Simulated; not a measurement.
# NiPt seen along its three axes

NiPt in the tetragonal space group P4/mmm, a = 2.677 Å and c = 3.579 Å. Cell and atoms were relaxed with PBEsol.

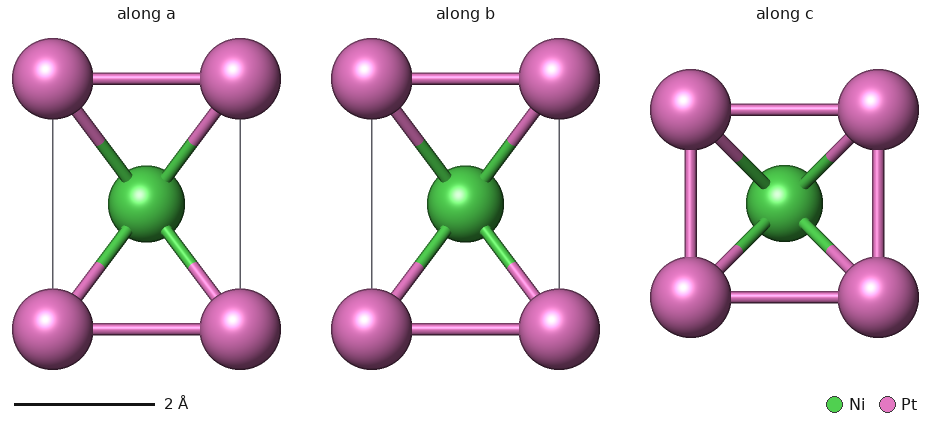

Down c the outline of the cell is a square, 2.68 Å on a side. The other two views show the cell's height c = 3.58 Å.

Atoms that lie behind one another merge in such a view: the 9 balls drawn show at 5 places down a, 5 places down b and 5 places down c.

Whether NiPt takes this structure at room conditions isn't tested here.

Run time: 2.1 min on 4 threads of Arm Neoverse V2, shared host (cell relaxation, PBEsol, spin-polarised, NiPt, 2 atoms, k-mesh 14×14×10, cutoff 1333.4 eV).
